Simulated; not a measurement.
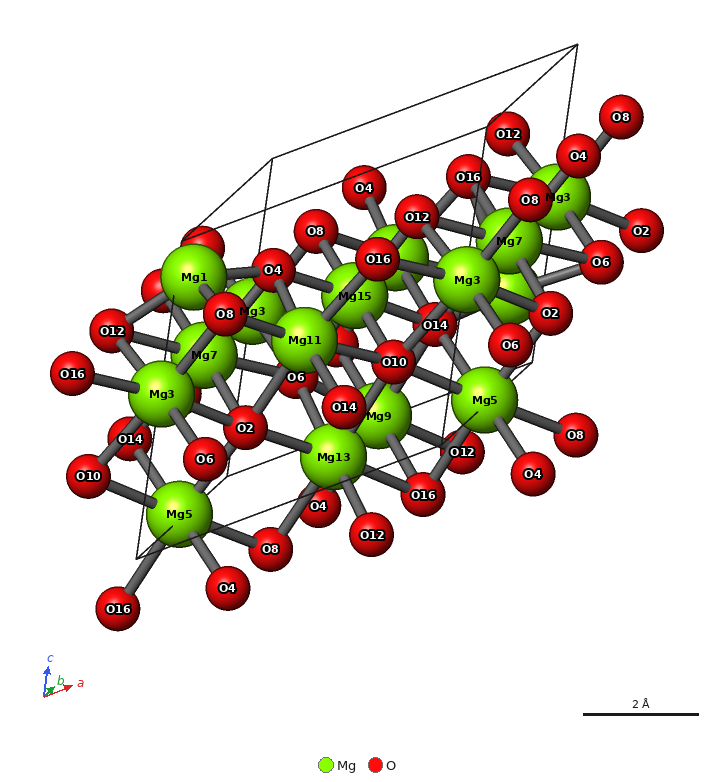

The starting structure (ball-and-stick view of the cell of the calculation, seen slightly off an axis; bonded neighbours outside the cell are drawn too; atoms are numbered from 1 in the order of the input). An atom can appear more than once, as a periodic image.

Nudged elastic band, with input and output: Mg9O8 (part 1 of 2)

Mg9O8 (defect cell, 17 atoms in the cell), computed with DFT PBE-D3(BJ), scalar-relativistic, plane waves, PAW, PAW set soft_1, no spin polarisation.

The structure derives from an entry of the Crystallography Open Database. One setting was made poor on purpose. It belongs to a series of runs on one base structure; here: band between the two ends. Figures and captions count atoms from 1; the log counts them from 0 in places.

Input file
```yaml
crystal:
  lattice:
    - [0.0, 4.079, 4.079]
    - [4.079, 0.0, 4.079]
    - [4.079, 4.079, 0.0]
  atoms:
    - { symbol: Mg, position: [0.04709671, 0.0470031, -0.14190432] }
    - { symbol: O, position: [0.24611308, 0.24581883, 0.2614055] }
    - { symbol: Mg, position: [0.00464502, 0.00455011, 0.51679844] }
    - { symbol: O, position: [0.26068925, 0.26056981, 0.74707596] }
    - { symbol: Mg, position: [-0.00835513, 0.49594675, 0.01544114] }
    - { symbol: O, position: [0.26632029, 0.72059763, 0.29134951] }
    - { symbol: Mg, position: [0.00481422, 0.47320823, 0.51670427] }
    - { symbol: O, position: [0.26072188, 0.73085007, 0.74714756] }
    - { symbol: Mg, position: [0.49642315, -0.00850602, 0.01529079] }
    - { symbol: O, position: [0.72080656, 0.26609165, 0.29181769] }
    - { symbol: Mg, position: [0.47338758, 0.00457059, 0.51688631] }
    - { symbol: O, position: [0.7310892, 0.26067961, 0.74688835] }
    - { symbol: Mg, position: [0.49650598, 0.49585344, 0.01536666] }
    - { symbol: O, position: [0.72106452, 0.72039883, 0.29164253] }
    - { symbol: Mg, position: [0.49156778, 0.49153406, 0.52456946] }
    - { symbol: O, position: [0.75452285, 0.75428011, 0.73617786] }
    - { symbol: Mg, position: [0.90727997, 0.9073546, 0.2773705] }
basis:
  ecutwfc: 420.0
kpoints:
  mp_grid: { grid: [2, 2, 2] }
hamiltonian:
  xc: pbe
  dispersion: d3bj
  pseudopotentials: { kind: paw, paw: { folder: soft_1 } }
scf:
  occupations: { method: fermi_dirac, width: 0.05 }
  lower_state_search: "off"
  max_iter: 95
neb:
  images: 1
  f_tol: 0.05
  max_iterations: 50
  order_check: false
  final_atoms:
    - { symbol: Mg, position: [0.00886961, 0.00848355, 0.00787067] }
    - { symbol: O, position: [0.2527508, 0.25266109, 0.25217379] }
    - { symbol: Mg, position: [0.00319065, 0.00336616, 0.50786865] }
    - { symbol: O, position: [0.24007609, 0.24000164, 0.76760699] }
    - { symbol: Mg, position: [0.00312901, 0.50842198, 0.00290583] }
    - { symbol: O, position: [0.2399779, 0.76814328, 0.23942951] }
    - { symbol: Mg, position: [0.02936907, 0.49350168, 0.49302201] }
    - { symbol: O, position: [0.23312065, 0.77897839, 0.77841044] }
    - { symbol: Mg, position: [0.50867879, 0.0031923, 0.00269388] }
    - { symbol: O, position: [0.76831899, 0.23979563, 0.23930413] }
    - { symbol: Mg, position: [0.49366448, 0.02915923, 0.49302803] }
    - { symbol: O, position: [0.7792054, 0.23296379, 0.7787973] }
    - { symbol: Mg, position: [0.49363613, 0.49347307, 0.02860018] }
    - { symbol: O, position: [0.7792237, 0.77938769, 0.23242315] }
    - { symbol: Mg, position: [0.45493752, 0.4547356, 0.45402024] }
    - { symbol: O, position: [0.74474175, 0.74463909, 0.74414195] }
    - { symbol: Mg, position: [0.59502538, 0.59465459, 0.59402074] }
```

Run on 1 thread of Arm Neoverse V1, 24 GiB of memory available, shared host.

Run as:
```bash
dft run input.yaml --threads 1 --pin off --max-ram 3072MiB --backend cpu --events-out ev --progress --plain --runs-dir out
```

What the program printed
```
Warning: neb: disabling space-group detection — the band's intermediate images generally break the endpoint symmetry, so no spatial operation reduces the k-mesh or symmetrises the density, except that a semilocal band can use its path's symmetry ahead of convergence; time reversal is kept, so that k and −k are solved as one point where they differ and the mesh holds both, and exact exchange and, on two spinor components, a DFT+U term hold to it where the run has them: on two components no moment then forms, and a state that bears one, which a typed moment (crystal.atoms[].spin; refused beside efield: under a hybrid functional) reaches, can lie lower, under hf by electronvolts; crystal.symmetry.detect: false (a key that needs symmetry detection or time reversal refuses this as the deck is read) with time_reversal: false beside it drops time reversal too
Engine: dft, aarch64-unknown-linux-gnu
Pseudopotentials: kind: paw
Pseudopotential: Mg, paw, valence charge 10, recommended cutoff 420 eV (normal), [file]
Pseudopotential: O, paw, valence charge 6, recommended cutoff 420 eV (normal), [file]
Functional definition: PBE
  parameter kappa = 0.804
  parameter beta = 0.06672455060314922
  exchange = pbe_x(kappa = kappa, mu = beta*pi^2/3)
  correlation = pbe_c(beta = beta)
NEB image 0
Crystal: 17 atoms, lattice volume = 135.735 Å³
Basis set: ecut = 420 eV, 2685 PW (Γ), exchange–correlation on 80×80×80 points (8 copies of the dense FFT grid, shifted against one another)
Bands: 86, of which v1, the nominal top of the filled ones, is band 69 counted from 1 (68 counted from 0)
Symmetry: 1 space group operations
k-points: 8
Non-local potential: Mg, projectors of the file, l = 0: 3, l = 1: 2, l = 2: 1
Non-local potential: O, projectors of the file, l = 0: 2, l = 1: 2, l = 2: 1
PAW form: soft (Blöchl's): semilocal exchange-correlation on the pseudo side does not see the compensation charge
PAW one-centre angular grid: Mg, 110 points (default); XC on 64 Gauss nodes
PAW one-centre angular grid: O, 110 points (default); XC on 64 Gauss nodes
Initial density: superposition of atomic densities (chi_scale 0.1, normalization cell, long waves kept (reshape's long-wave potential 0.09 eV rms))
Initial wavefunctions: pseudopotential atomic-orbital guess
Functional: x = pbe(κ = 0.804, μ = 0.2195149727645171), c = pbe(β = 0.06672455060314922)
SCF iter   1: F=—  HF=-21865.376391 eV  |F-HF|=—  |Δ(HF+E_count)|=         —  Δρ=8.07e-2  dr2=9.50e0  ethr=3.10e-3  ⟨swp⟩=6.4  Hψ=2719  notcnv=0  defer=15
preconditioner: auto → Resta (q_TF=auto, 2.736 Å⁻¹)  ε∞=3.5  [insulator: Δε(μ)=1.004 eV  Ē_g=16.424 eV  σ=0.050 eV  W_gap=1.00  n_scr=58 (ndim 8)  ℏωp=25.9 eV  f_vac=0.000  D(μ)=0.00/eV (n_scr^D=0)  ε∞_Penn≈3.5]
SCF iter   2: F=—  HF=-21863.480555 eV  |F-HF|=—  |Δ(HF+E_count)|=    1.90e0  Δρ=3.93e-2  dr2=2.13e0  ethr=3.10e-3  ⟨swp⟩=2.9  Hψ=1301  notcnv=0  defer=86
SCF iter   3: F=—  HF=-21863.420270 eV  |F-HF|=—  |Δ(HF+E_count)|=   6.03e-2  Δρ=1.22e-2  dr2=1.46e-1  ethr=1.54e-3  ⟨swp⟩=3.0  Hψ=1061  notcnv=0  defer=80
SCF iter   4: F=—  HF=-21863.427015 eV  |F-HF|=—  |Δ(HF+E_count)|=   6.75e-3  Δρ=4.62e-3  dr2=2.08e-2  ethr=1.06e-4  ⟨swp⟩=2.8  Hψ=931  notcnv=0  defer=80
SCF iter   5: F=—  HF=-21863.429302 eV  |F-HF|=—  |Δ(HF+E_count)|=   2.29e-3  Δρ=1.00e-3  dr2=1.29e-3  ethr=1.51e-5  ⟨swp⟩=2.0  Hψ=940  notcnv=0  defer=80
SCF iter   6: F=—  HF=-21863.429656 eV  |F-HF|=—  |Δ(HF+E_count)|=   3.54e-4  Δρ=4.20e-4  dr2=1.44e-4  ethr=9.38e-7  ⟨swp⟩=2.0  Hψ=870  notcnv=0  defer=80
SCF iter   7: F=—  HF=-21863.429686 eV  |F-HF|=—  |Δ(HF+E_count)|=   3.08e-5  Δρ=1.30e-4  dr2=1.47e-5  ethr=1.05e-7  ⟨swp⟩=2.0  Hψ=878  notcnv=0  defer=80
SCF iter   8: F=—  HF=-21863.429701 eV  |F-HF|=—  |Δ(HF+E_count)|=   1.43e-5  Δρ=3.29e-5  dr2=1.04e-6  ethr=1.07e-8  ⟨swp⟩=2.0  Hψ=921  notcnv=0  defer=80
SCF iter   9: F=—  HF=-21863.429701 eV  |F-HF|=—  |Δ(HF+E_count)|=   4.55e-7  Δρ=1.61e-5  dr2=2.49e-7  ethr=7.52e-10  ⟨swp⟩=2.0  Hψ=894  notcnv=0  defer=80
SCF iter  10: F=-21863.429701 eV  HF=-21863.429701 eV  |F-HF|=2.54e-9  |Δ(HF+E_count)|=   3.60e-8  Δρ=3.63e-6  dr2=1.12e-8  ethr=7.25e-11  ⟨swp⟩=4.0  Hψ=2099  notcnv=0
SCF 1 converged in 10 iterations: F = -21863.429701 eV  dr2 = 1.12e-8
  greatest PAW one-centre occupation: 1.001 electrons in one spin orbital (limit 2), on the Mg atom at site 0 (counted from 0), in its partial waves of l = 1
NSCF: frozen V_eff on 8 k-points
NEB image 2
SCF iter   1: F=—  HF=-21865.353093 eV  |F-HF|=—  |Δ(HF+E_count)|=         —  Δρ=8.06e-2  dr2=9.46e0  ethr=3.10e-3  ⟨swp⟩=6.5  Hψ=2786  notcnv=0  defer=12
preconditioner: auto → Resta (q_TF=auto, 2.736 Å⁻¹)  ε∞=3.5  [insulator: Δε(μ)=0.878 eV  Ē_g=16.429 eV  σ=0.050 eV  W_gap=1.00  n_scr=58 (ndim 8)  ℏωp=25.9 eV  f_vac=0.000  D(μ)=0.00/eV (n_scr^D=0)  ε∞_Penn≈3.5]
SCF iter   2: F=—  HF=-21863.470543 eV  |F-HF|=—  |Δ(HF+E_count)|=    1.88e0  Δρ=3.91e-2  dr2=2.10e0  ethr=3.10e-3  ⟨swp⟩=3.0  Hψ=1270  notcnv=0  defer=86
SCF iter   3: F=—  HF=-21863.419353 eV  |F-HF|=—  |Δ(HF+E_count)|=   5.12e-2  Δρ=1.22e-2  dr2=1.45e-1  ethr=1.52e-3  ⟨swp⟩=3.0  Hψ=1068  notcnv=0  defer=80
SCF iter   4: F=—  HF=-21863.425800 eV  |F-HF|=—  |Δ(HF+E_count)|=   6.45e-3  Δρ=4.59e-3  dr2=2.11e-2  ethr=1.05e-4  ⟨swp⟩=2.8  Hψ=930  notcnv=0  defer=80
SCF iter   5: F=—  HF=-21863.428158 eV  |F-HF|=—  |Δ(HF+E_count)|=   2.36e-3  Δρ=1.01e-3  dr2=1.48e-3  ethr=1.53e-5  ⟨swp⟩=2.0  Hψ=943  notcnv=0  defer=80
SCF iter   6: F=—  HF=-21863.428439 eV  |F-HF|=—  |Δ(HF+E_count)|=   2.81e-4  Δρ=4.68e-4  dr2=1.95e-4  ethr=1.07e-6  ⟨swp⟩=2.0  Hψ=842  notcnv=0  defer=80
SCF iter   7: F=—  HF=-21863.428474 eV  |F-HF|=—  |Δ(HF+E_count)|=   3.47e-5  Δρ=1.39e-4  dr2=1.73e-5  ethr=1.41e-7  ⟨swp⟩=2.0  Hψ=889  notcnv=0  defer=80
SCF iter   8: F=—  HF=-21863.428514 eV  |F-HF|=—  |Δ(HF+E_count)|=   4.05e-5  Δρ=4.67e-5  dr2=2.15e-6  ethr=1.26e-8  ⟨swp⟩=2.0  Hψ=938  notcnv=0  defer=80
SCF iter   9: F=—  HF=-21863.428515 eV  |F-HF|=—  |Δ(HF+E_count)|=   4.55e-7  Δρ=1.54e-5  dr2=2.43e-7  ethr=1.56e-9  ⟨swp⟩=2.0  Hψ=876  notcnv=0  defer=80
SCF iter  10: F=-21863.428515 eV  HF=-21863.428515 eV  |F-HF|=1.86e-9  |Δ(HF+E_count)|=   2.38e-9  Δρ=4.60e-6  dr2=1.90e-8  ethr=7.25e-11  ⟨swp⟩=4.0  Hψ=2113  notcnv=0
SCF 2 converged in 10 iterations: F = -21863.428515 eV  dr2 = 1.90e-8
  greatest PAW one-centre occupation: 1.001 electrons in one spin orbital (limit 2), on the Mg atom at site 14 (counted from 0), in its partial waves of l = 1
NSCF: frozen V_eff on 8 k-points
NEB end point (image 0): max|allowed force component| = 2.557e-2 eV/Å (the criterion of neb.relax_end_points is 1.000e-2)
NEB end point (image 2): max|allowed force component| = 2.975e-2 eV/Å (the criterion of neb.relax_end_points is 1.000e-2)
NEB image 1
Initial density: superposition of atomic densities (chi_scale 0.1, normalization cell, long waves kept (reshape's long-wave potential 0.04 eV rms))
SCF iter   1: F=—  HF=-21840.174959 eV  |F-HF|=—  |Δ(HF+E_count)|=         —  Δρ=1.49e-1  dr2=2.34e1  ethr=3.10e-3  ⟨swp⟩=6.1  Hψ=3203  notcnv=0  defer=15
preconditioner: auto → Resta (q_TF=auto, 2.736 Å⁻¹)  ε∞=3.4  [insulator: Δε(μ)=0.901 eV  Ē_g=16.682 eV  σ=0.050 eV  W_gap=1.00  n_scr=58 (ndim 8)  ℏωp=25.9 eV  f_vac=0.000  D(μ)=0.00/eV (n_scr^D=0)  ε∞_Penn≈3.4]
[...]
  greatest PAW one-centre occupation: 1.715 electrons in one spin orbital (limit 2), on the Mg atom at site 16 (counted from 0), in its partial waves of l = 2
NEB iter   1: max|band force component| = 6.536e1 eV/Å  barrier→ = 29.6232 eV  barrier← = 29.6220 eV  Δτ_max = 0.1754 Å  (29 SCF iters)
NEB image 1
Initial density: handed on by an earlier stage of this run
Initial wavefunctions: those handed on with the density
preconditioner: auto → Resta (q_TF=auto, 2.736 Å⁻¹)  ε∞=3.5  [insulator: Δε(μ)=0.116 eV  Ē_g=16.461 eV  σ=0.050 eV  W_gap=0.51  n_scr=58 (ndim 8)  ℏωp=25.9 eV  f_vac=0.000  D(μ)=5.41/eV (n_scr^D=58)  ε∞_Penn≈3.5]
preconditioner: auto → Kerker (q_TF=auto, 2.736 Å⁻¹)  [metal: Δε(μ)=0.057 eV  Ē_g=16.520 eV  σ=0.050 eV  W_gap=0.28  n_scr=58 (ndim 8)  ℏωp=25.9 eV  f_vac=0.000  D(μ)=3.58/eV (n_scr^D=26)]
  greatest PAW one-centre occupation: 1.204 electrons in one spin orbital (limit 2), on the Mg atom at site 16 (counted from 0), in its partial waves of l = 2
NEB iter   2: max|band force component| = 3.314e1 eV/Å  barrier→ = 13.0769 eV  barrier← = 13.0757 eV  Δτ_max = 0.2000 Å  (10 SCF iters)
[... from here on the SCF iterations and repeated set-up lines of each step are left out, up to the last step ...]
NEB image 1
NEB iter   3: max|band force component| = 1.169e1 eV/Å  barrier→ = 3.5677 eV  barrier← = 3.5665 eV  Δτ_max = 0.1012 Å  (9 SCF iters)
NEB image 1
NEB iter   4: max|band force component| = 4.416e0 eV/Å  barrier→ = 2.0359 eV  barrier← = 2.0348 eV  Δτ_max = 0.0418 Å  (8 SCF iters)
NEB image 1
NEB iter   5: max|band force component| = 2.086e0 eV/Å  barrier→ = 1.7031 eV  barrier← = 1.7019 eV  Δτ_max = 0.0241 Å  (8 SCF iters)
NEB image 1
NEB iter   6: max|band force component| = 8.882e-1 eV/Å  barrier→ = 1.6097 eV  barrier← = 1.6086 eV  Δτ_max = 0.0158 Å  (8 SCF iters)
NEB image 1
NEB iter   7: max|band force component| = 2.742e-1 eV/Å  barrier→ = 1.5849 eV  barrier← = 1.5838 eV  CI = image 1  Δτ_max = 0.0253 Å  (8 SCF iters)
NEB image 1
NEB iter   8: max|band force component| = 1.172e-1 eV/Å  barrier→ = 1.5843 eV  barrier← = 1.5831 eV  CI = image 1  Δτ_max = 0.0138 Å  (7 SCF iters)
NEB image 1
NEB iter   9: max|band force component| = 8.808e-2 eV/Å  barrier→ = 1.5825 eV  barrier← = 1.5813 eV  CI = image 1  Δτ_max = 0.0143 Å  (7 SCF iters)
NEB image 1
NEB iter  10: max|band force component| = 7.210e-2 eV/Å  barrier→ = 1.5805 eV  barrier← = 1.5793 eV  CI = image 1  Δτ_max = 0.0058 Å  (6 SCF iters)
NEB image 1
NEB iter  11: max|band force component| = 5.581e-2 eV/Å  barrier→ = 1.5785 eV  barrier← = 1.5773 eV  CI = image 1  Δτ_max = 0.0061 Å  (7 SCF iters)
NEB image 1
NEB iter  12: max|band force component| = 5.818e-2 eV/Å  barrier→ = 1.5768 eV  barrier← = 1.5756 eV  CI = image 1  Δτ_max = 0.0072 Å  (7 SCF iters)
NEB image 1
NEB iter  13: max|band force component| = 6.729e-2 eV/Å  barrier→ = 1.5752 eV  barrier← = 1.5740 eV  CI = image 1  Δτ_max = 0.0072 Å  (7 SCF iters)
NEB image 1
NEB iter  14: max|band force component| = 6.898e-2 eV/Å  barrier→ = 1.5735 eV  barrier← = 1.5723 eV  CI = image 1  Δτ_max = 0.0143 Å  (7 SCF iters)
NEB image 1
NEB iter  15: max|band force component| = 6.518e-2 eV/Å  barrier→ = 1.5700 eV  barrier← = 1.5688 eV  CI = image 1  Δτ_max = 0.0181 Å  (6 SCF iters)
NEB image 1
NEB iter  16: max|band force component| = 7.357e-2 eV/Å  barrier→ = 1.5652 eV  barrier← = 1.5640 eV  CI = image 1  Δτ_max = 0.0241 Å  (6 SCF iters)
NEB image 1
NEB iter  17: max|band force component| = 7.532e-2 eV/Å  barrier→ = 1.5601 eV  barrier← = 1.5589 eV  CI = image 1  Δτ_max = 0.0214 Å  (7 SCF iters)
NEB image 1
NEB iter  18: max|band force component| = 1.212e-1 eV/Å  barrier→ = 1.5559 eV  barrier← = 1.5547 eV  CI = image 1  Δτ_max = 0.0107 Å  (6 SCF iters)
NEB image 1
NEB iter  19: max|band force component| = 6.340e-2 eV/Å  barrier→ = 1.5538 eV  barrier← = 1.5526 eV  CI = image 1  Δτ_max = 0.0107 Å  (6 SCF iters)
NEB image 1
NEB iter  20: max|band force component| = 7.213e-2 eV/Å  barrier→ = 1.5528 eV  barrier← = 1.5516 eV  CI = image 1  Δτ_max = 0.0107 Å  (6 SCF iters)
NEB image 1
NEB iter  21: max|band force component| = 4.897e-2 eV/Å  barrier→ = 1.5515 eV  barrier← = 1.5503 eV  CI = image 1  Δτ_max = 0.0053 Å  (6 SCF iters)
NEB image 1
NEB iter  22: max|band force component| = 4.830e-2 eV/Å  barrier→ = 1.5504 eV  barrier← = 1.5492 eV  CI = image 1  Δτ_max = 0.0054 Å  (6 SCF iters)
NEB image 1
NEB iter  23: max|band force component| = 4.552e-2 eV/Å  barrier→ = 1.5495 eV  barrier← = 1.5483 eV  CI = image 1  Δτ_max = 0.0081 Å  (6 SCF iters)
NEB image 1
NEB iter  24: max|band force component| = 4.212e-2 eV/Å  barrier→ = 1.5489 eV  barrier← = 1.5477 eV  CI = image 1  Δτ_max = 0.0070 Å  (6 SCF iters)
NEB image 1
NEB iter  25: max|band force component| = 4.107e-2 eV/Å  barrier→ = 1.5481 eV  barrier← = 1.5469 eV  CI = image 1  Δτ_max = 0.0066 Å  (6 SCF iters)
NEB image 1
preconditioner: auto → Resta (q_TF=auto, 2.736 Å⁻¹)  ε∞=3.5  [insulator: Δε(μ)=0.162 eV  Ē_g=16.410 eV  σ=0.050 eV  W_gap=0.67  n_scr=58 (ndim 8)  ℏωp=25.9 eV  f_vac=0.000  D(μ)=2.90/eV (n_scr^D=14)  ε∞_Penn≈3.5]
NEB image 1
NSCF: frozen V_eff on 8 k-points
the band table was solved once a step of the walk had ended and its energy, with any forces and stress, was formed, with the checks that follow a solve (2573 applications of the Hamiltonian). They found nothing against the state; the energy, forces and stress were not computed again (output.eigenvalues in the input reference)
NEB iter  26: max|band force component| = 3.739e-2 eV/Å  barrier→ = 1.5473 eV  barrier← = 1.5461 eV  CI = image 1  Δτ_max = 0.0000 Å  (6 SCF iters)
```

Timing: the PBE-D3(BJ) path search behind this (17 atoms in its input) took 2.2 min on one thread of Arm Neoverse V1. The machine was shared, so the time is rough. The program was a development build.
